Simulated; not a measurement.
**GaP: density, localisation and related maps**

Input file:

```
crystal:
  lattice:
    - [0.0272525, 2.73887625, 2.73887625]
    - [2.73887625, 0.0272525, 2.73887625]
    - [2.73887625, 2.73887625, 0.0272525]
  atoms:
    - { symbol: Ga, position: [0.0, 0.0, 0.0] }
    - { symbol: P, position: [0.75, 0.75, 0.75] }
kpoints:
  mp_grid: { grid: [12, 12, 12] }
scf:
  occupations: { method: fermi_dirac, width: 0.08 }
hamiltonian:
  xc: pbesol
  pseudopotentials: { kind: paw }
output:
  forces: true
  stress: true
  eigenvalues: true
  efg: { contact_densities: true }
  write_density: true
  write_potential: true
  elf: true
  volumetric_format: npy
```

Run with:

```sh
dft run input.yaml --threads 1 --pin off --max-ram 3072MiB --backend cpu --events-out ev --progress --plain --runs-dir out
```

Below, planes, directions and counts refer to the conventional cell (a = 3.83 Å, b = 3.83 Å, c = 9.53 Å, α = 90.00°, β = 90.00°, γ = 120.00°).

Space group R3m; changed on purpose from its base cell (equal xy, yz and zx shear strains of +1 %, PAW files).

Method: DFT, PBEsol, PAW with the program's default frozen-core files, scalar-relativistic.

In a PAW calculation such maps are meaningful between the atoms, not at the nuclei.

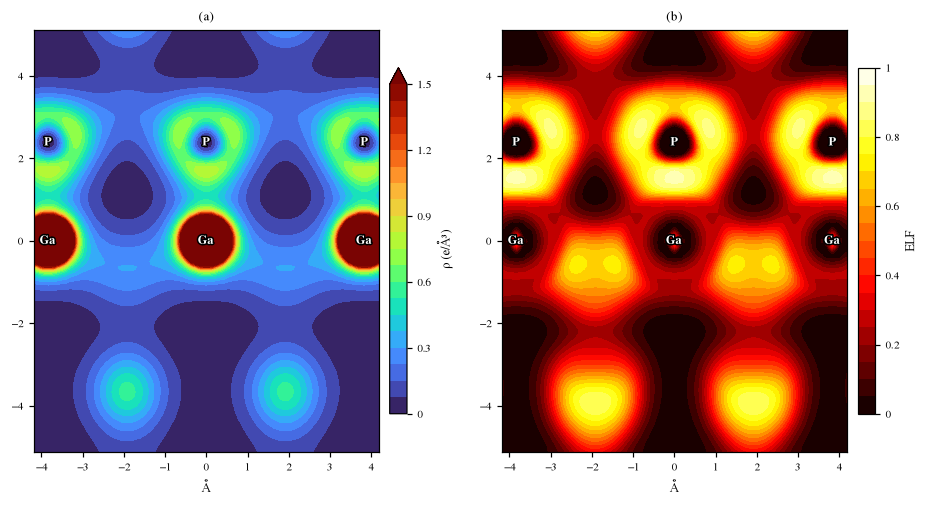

Figure 1. (a) valence pseudo-density; (b) electron localisation function on the (010) plane of the conventional cell.

Q: Describe what can be read from this map.

A: The section cuts through Ga and P sites.
Between the atoms the lowest density in this plane is 0.02 e/Å³.
The features right at Ga lie inside the PAW spheres, where the map follows smoothed inner orbitals and isn't to be read closely.

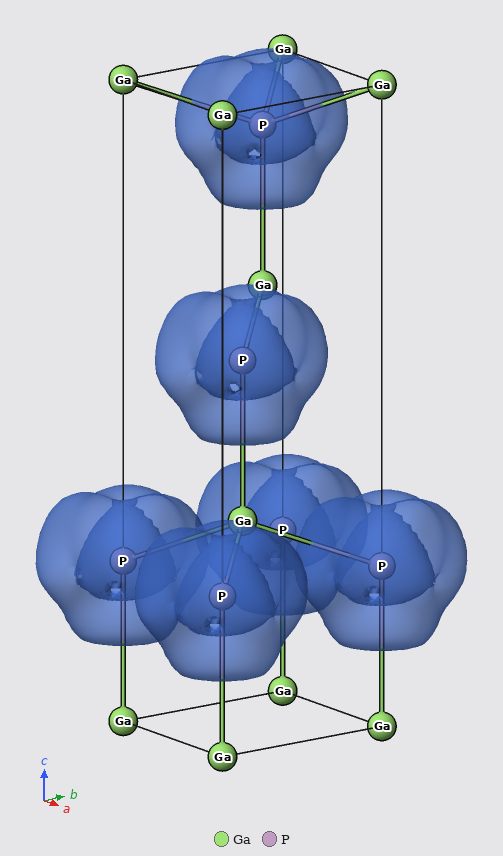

Figure 2. Isosurface of the electron localisation function at 0.7 (blue), seen slightly off an axis. Only the valence region is drawn (cores and ρ < 0.01 e/Å³ removed). Sticks mark near contacts.

Q: Identify the bonds, lone pairs and shells in this picture.

A: At this value the surface marks out three regions on P in which the atom's valence shell and bonds are merged, counted in one cell of 6 atoms. Regions shared between cells count once. Along the contacts the grid gives the following. Ga–P (2.35 Å): the ELF peaks at about 0.90 in the valence shell of P, 0.9 Å from its nucleus, and is about 0.75 at the midpoint.

Run time: the run behind this (2 atoms in its input) needed 16 s (wall time) on one thread of Arm Neoverse V1, with a peak memory of 0.43 GiB. The host was shared with other jobs. The program was a development build.
